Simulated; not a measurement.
# Single-point calculation, with input and output: HfN

The run: single-point calculation of HfN (Fm-3m, 8 atoms in the cell). Method and program: DFT PBE, scalar-relativistic, plane waves, PAW, no spin polarisation.

The structure derives from an entry of the Crystallography Open Database. It belongs to a series of runs on one base structure; here: the relaxed cell repeated 4 times.

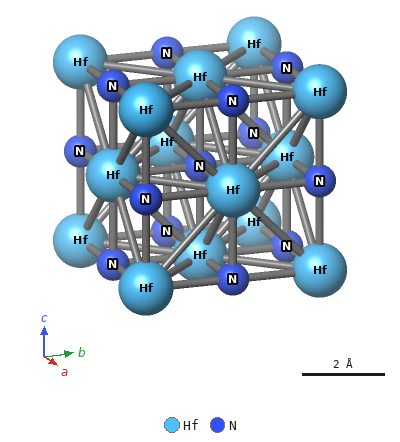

Figure 1. The structure as given in the input (ball-and-stick view of the cell of the calculation, seen slightly off an axis). An atom can appear more than once, as a periodic image.

**Input file**
```yaml
crystal:
  lattice:
    - [4.5477931172, 0.0, 0.0]
    - [0.0, -4.5477931172, 0.0]
    - [0.0, 0.0, -4.5477931172]
  atoms:
    - { symbol: Hf, position: [0.0, 1.0, 1.0] }
    - { symbol: Hf, position: [0.5, 0.5, 1.0] }
    - { symbol: Hf, position: [0.5, 1.0, 0.5] }
    - { symbol: Hf, position: [0.0, 0.5, 0.5] }
    - { symbol: "N", position: [0.5, 0.0, 0.0] }
    - { symbol: "N", position: [0.0, 0.5, 0.0] }
    - { symbol: "N", position: [0.0, 0.0, 0.5] }
    - { symbol: "N", position: [0.5, 0.5, 0.5] }
basis:
  ecutwfc: 420
kpoints:
  mp_grid: { grid: [14, 14, 14] }
hamiltonian:
  xc: pbe
scf:
  occupations: { method: gaussian, width: 0.15 }
output:
  forces: true
  stress: true
  eigenvalues: true
```

Launched with:
```bash
dft run input.yaml --threads 2 --pin off --max-ram 5120MiB --backend cpu --events-out ev --progress --plain --runs-dir out
```

**Log**
```
Engine: dft, x86_64-unknown-linux-gnu
Pseudopotentials: kind: paw
Pseudopotential: Hf, paw, valence charge 26, recommended cutoff 420 eV (normal), Hf.paw
Pseudopotential: N, paw, valence charge 5, recommended cutoff 420 eV (normal), N.paw
Functional definition: PBE
  parameter kappa = 0.804
  parameter beta = 0.06672455060314922
  exchange = pbe_x(kappa = kappa, mu = beta*pi^2/3)
  correlation = pbe_c(beta = beta)
Crystal: 8 atoms, lattice volume = 94.059 Å³
Basis set: ecut = 420 eV, 1839 PW (Γ), exchange–correlation on 64×64×64 points (8 copies of the dense FFT grid, shifted against one another)
Bands: 75, of which v1, the nominal top of the filled ones, is band 62 counted from 1 (61 counted from 0)
Symmetry: 192 space group operations
Space group: Fm-3m (ITA 225), of the structure as read, at distance tolerance 4.5e-5 Å
k-points: 120 of 2744
Non-local potential: Hf, projectors of the file, l = 0: 3, l = 1: 2, l = 2: 2, l = 3: 3
Non-local potential: N, projectors of the file, l = 0: 2, l = 1: 2, l = 2: 1
PAW form: soft (Blöchl's): semilocal exchange-correlation on the pseudo side does not see the compensation charge
PAW one-centre angular grid: Hf, 590 points (default); XC on 64 Gauss nodes
PAW one-centre angular grid: N, 110 points (default); XC on 64 Gauss nodes
Initial density: superposition of atomic densities (neutral atoms: chi_scale 0, normalization atom), corrected by the library's trained network
Initial wavefunctions: pseudopotential atomic-orbital guess
Functional: x = pbe(κ = 0.804, μ = 0.2195149727645171), c = pbe(β = 0.06672455060314922)
SCF iter   1: F=—  HF=-64434.780002 eV  |F-HF|=—  |Δ(HF+E_count)|=         —  Δρ=5.79e-3  dr2=3.89e-2  ethr=1.77e-3  ⟨swp⟩=4.5  Hψ=26753  notcnv=0  defer=6
preconditioner: auto → Kerker (q_TF=auto, 2.857 Å⁻¹)  [metal: Δε(μ)=0.029 eV  Ē_g=18.052 eV  σ=0.150 eV  W_gap=0.11  n_scr=32 (ndim 8)  ℏωp=41.2 eV  f_vac=0.000  D(μ)=2.34/eV (n_scr^D=18)]
SCF iter   2: F=—  HF=-64434.770733 eV  |F-HF|=—  |Δ(HF+E_count)|=   9.27e-3  Δρ=1.37e-3  dr2=1.88e-3  ethr=3.14e-5  ⟨swp⟩=2.0  Hψ=15437  notcnv=0  defer=8
SCF iter   3: F=—  HF=-64434.770192 eV  |F-HF|=—  |Δ(HF+E_count)|=   5.42e-4  Δρ=7.70e-4  dr2=3.69e-4  ethr=1.51e-6  ⟨swp⟩=2.6  Hψ=14815  notcnv=0  defer=8
SCF iter   4: F=—  HF=-64434.770150 eV  |F-HF|=—  |Δ(HF+E_count)|=   4.17e-5  Δρ=2.87e-4  dr2=3.58e-5  ethr=2.97e-7  ⟨swp⟩=2.0  Hψ=15646  notcnv=0  defer=8
SCF iter   5: F=—  HF=-64434.770086 eV  |F-HF|=—  |Δ(HF+E_count)|=   6.41e-5  Δρ=6.56e-5  dr2=1.55e-6  ethr=2.88e-8  ⟨swp⟩=3.2  Hψ=17507  notcnv=0  defer=8
SCF iter   6: F=—  HF=-64434.769585 eV  |F-HF|=—  |Δ(HF+E_count)|=   5.01e-4  Δρ=1.92e-5  dr2=1.66e-7  ethr=1.25e-9  ⟨swp⟩=2.8  Hψ=17071  notcnv=0  defer=8
SCF iter   7: F=-64434.769585 eV  HF=-64434.769585 eV  |F-HF|=7.89e-9  |Δ(HF+E_count)|=   8.31e-9  Δρ=3.55e-6  dr2=7.06e-9  ethr=8.06e-11  ⟨swp⟩=10.2  Hψ=44112  notcnv=0
SCF 1 converged in 7 iterations: F = -64434.769585 eV  dr2 = 7.06e-9
  greatest PAW one-centre occupation: 0.998 electrons in one spin orbital (limit 2), on the Hf atom at site 3 (counted from 0), in its partial waves of l = 0
```

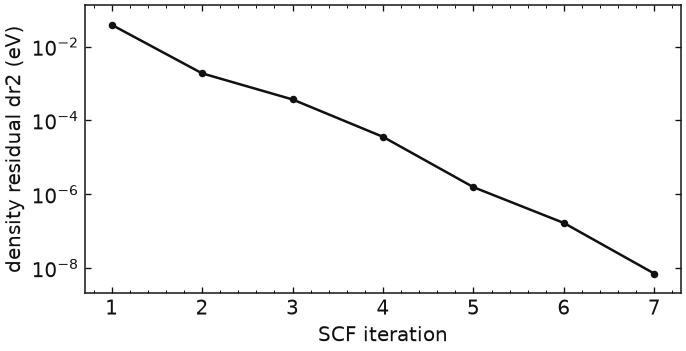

Figure 2. Convergence of the self-consistent field: density residual dr2 against the SCF iteration. The residual falls at every step.

```
SCF converged after 7 iterations
Free energy (F): -64434.769585 eV
Harris-Foulkes:  -64434.769585 eV  (|F-HF|=7.89e-9)
Internal energy: -64434.743054 eV  (E = F + TS)
E sigma→0 (E₀):  -64434.756319 eV
Entropy (-TS):   -0.026531 eV (-3.316 meV/atom)
Fermi energy:    23.421726 eV
--- Per-component energies (eV) ---
  E_band       = 666.562321
  E_kinetic    = 2223.028216
  E_local      = -19101.665881  (includes V_loc(G=0)·N_el)
  E_nonlocal   = -4794.505005
  E_hartree    = 9048.646587
  E_xc         = -1445.436013
  E_vxc        = -1377.884294  (∫ρ·V_xc dr)
  E_paw        = -28217.738921  (= ΣΔE_a)
  E_vpaw       = 5620.296449  (= ΣTr[D̂ρ^β])
  E_aug_tail   = 0.000388  (compensation charges beyond the density's cutoff)
  E_ewald      = -22147.072424
  E_smearing   = -0.026531  (= −TS)
  E_closure    = 0.000000  (closes the sum)
  Σ components = -64434.769585   (vs F -64434.769585, Δ=0.00e0)
--- Forces (eV/Å), atoms counted from 1 ---
  atom   1  Hf    -0.00000000     0.00000000    -0.00000000
  atom   2  Hf     0.00000000     0.00000000     0.00000000
  atom   3  Hf    -0.00000000     0.00000000    -0.00000000
  atom   4  Hf     0.00000000     0.00000000     0.00000000
  atom   5  N      0.00000000     0.00000000     0.00000000
  atom   6  N     -0.00000000     0.00000000     0.00000000
  atom   7  N     -0.00000000     0.00000000     0.00000000
  atom   8  N      0.00000000     0.00000000     0.00000000
  max |Σ_I F_I| component: 4.75e-28 eV/Å
--- Stress (GPa, compression-positive) ---
        0.010212      -0.000000       0.000000
        0.000000       0.010212       0.000000
       -0.000000       0.000000       0.010212
  P = ⅓ Tr σ = 0.0102 GPa (0.102 kbar)
--- Band table (eV; the first three rows and the last of 120) ---
  k-point 0: bands = ["-39.3847", "-39.3108", "-39.3108", "-39.3108", "-8.5378", "-8.5378", "-8.5378", "-8.0859", "-8.0859", "-8.0859", "-8.0859", "-8.0859", "-8.0859", "-7.7975", "-7.7975", "-7.7975", "6.0052", "7.0743", "7.0743", "7.0743", "10.6728", "10.6728", "10.6728", "10.7020", "10.7171", "10.7171", "10.7171", "10.7171", "10.7171", "10.7171", "10.7293", "10.7293", "10.7293", "10.7523", "10.7523", "10.7523", "10.7575", "10.7575", "10.7575", "10.7575", "10.7575", "10.7575", "10.7747", "10.7747", "10.7747", "10.7955", "10.7955", "10.7955", "17.9731", "17.9731", "17.9731", "19.6778", "19.6778", "19.6778", "19.7734", "19.7734", "19.7734", "19.7734", "19.7734", "19.7734", "20.4882", "20.4882", "20.4882", "23.0627", "23.0627", "23.0627", "24.9913", "25.3256", "25.3256", "27.4001", "27.4001", "27.4001", "28.7524", "28.7524", "28.7524"]
  k-point 1: bands = ["-39.3838", "-39.3117", "-39.3108", "-39.3108", "-8.5323", "-8.5323", "-8.5306", "-8.0918", "-8.0918", "-8.0876", "-8.0876", "-8.0824", "-8.0824", "-7.8093", "-7.8011", "-7.8011", "6.0422", "7.0879", "7.0990", "7.0990", "10.6737", "10.6737", "10.6741", "10.7028", "10.7173", "10.7173", "10.7176", "10.7176", "10.7176", "10.7176", "10.7294", "10.7294", "10.7301", "10.7522", "10.7522", "10.7541", "10.7573", "10.7573", "10.7573", "10.7573", "10.7591", "10.7591", "10.7737", "10.7747", "10.7747", "10.7946", "10.7948", "10.7948", "17.8833", "17.9670", "17.9670", "19.2781", "19.2781", "19.6227", "19.6227", "19.7074", "19.7630", "19.7630", "20.2181", "20.2412", "20.2412", "20.4268", "20.4268", "22.9944", "23.1874", "23.1874", "25.0764", "25.3470", "25.6028", "27.3676", "27.5240", "27.5240", "28.6266", "28.6266", "28.6615"]
  k-point 2: bands = ["-39.3811", "-39.3145", "-39.3108", "-39.3108", "-8.5160", "-8.5160", "-8.5091", "-8.1090", "-8.1090", "-8.0923", "-8.0923", "-8.0718", "-8.0718", "-7.8436", "-7.8119", "-7.8119", "6.1489", "7.1246", "7.1693", "7.1693", "10.6764", "10.6764", "10.6781", "10.7052", "10.7179", "10.7179", "10.7189", "10.7189", "10.7190", "10.7190", "10.7299", "10.7299", "10.7324", "10.7521", "10.7521", "10.7568", "10.7568", "10.7568", "10.7568", "10.7592", "10.7643", "10.7643", "10.7707", "10.7747", "10.7747", "10.7921", "10.7927", "10.7927", "17.6406", "17.9506", "17.9506", "18.9028", "18.9028", "19.2281", "19.2281", "19.5796", "19.7344", "19.7344", "19.7960", "20.2753", "20.2753", "20.8201", "20.8201", "22.8012", "23.5261", "23.5261", "25.1917", "25.4106", "26.3979", "27.2729", "27.8007", "27.8007", "28.2189", "28.2189", "28.4086"]
  k-point 119: bands = ["-39.3290", "-39.3290", "-39.3290", "-39.3290", "-8.6898", "-8.6898", "-8.6898", "-8.6898", "-7.8785", "-7.8785", "-7.8785", "-7.8785", "-7.8785", "-7.8785", "-7.8785", "-7.8785", "8.4167", "8.4167", "8.4167", "8.4167", "10.7260", "10.7260", "10.7260", "10.7260", "10.7260", "10.7260", "10.7260", "10.7260", "10.7506", "10.7506", "10.7506", "10.7506", "10.7726", "10.7726", "10.7726", "10.7726", "10.7726", "10.7726", "10.7726", "10.7726", "10.7983", "10.7983", "10.7983", "10.7983", "10.9365", "10.9365", "10.9365", "10.9365", "14.6218", "14.6218", "14.6218", "14.6218", "17.2982", "17.2982", "17.2982", "17.2982", "17.2982", "17.2982", "17.2982", "17.2982", "26.5731", "26.5731", "26.5731", "26.5731", "27.0008", "27.0008", "27.0008", "27.0008", "27.0008", "27.0008", "27.0008", "27.0008", "27.7482", "27.7482", "27.7482"]
```

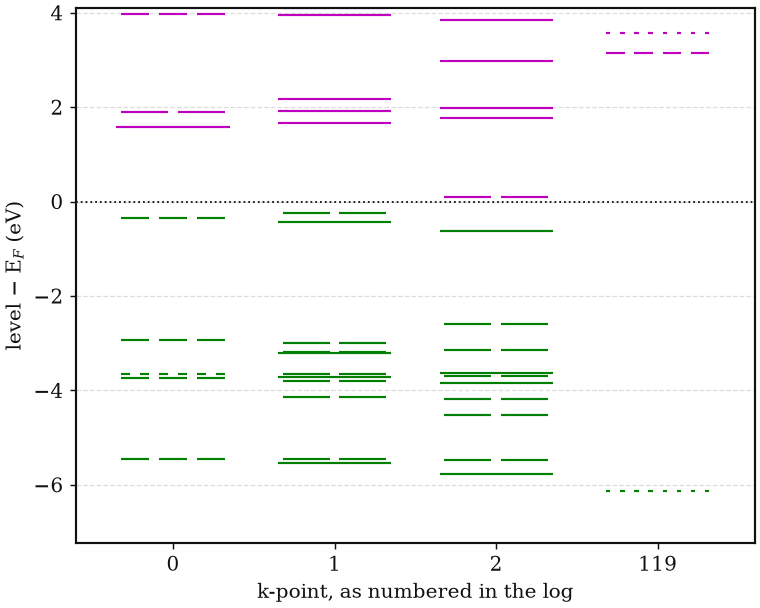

Figure 3. Kohn–Sham levels near the Fermi level (dotted) at the few k-points that the log prints; levels within 0.02 eV of each other stand side by side. The system is metallic on the full mesh.

**Results in brief**

- outcome: converged
- space group (tolerance 0.01 Å): Fm-3m (225)
- electrons treated: 124
- free energy: −64434.7696 eV
- Fermi energy: 23.422 eV
- gap on the k-point mesh: none (metallic)
- pressure: 0.01 GPa
- largest force (length of the vector): under 0.001 eV/Å
- hardware: 2 threads of Oxide Virtual Turin-like (Zen 5), 32 GiB of memory available, shared host
- wall time: 16 s (CPU time 31 s)
- peak memory: 0.86 GiB

**Remarks**

Spin–orbit coupling is left out, which matters for Hf.
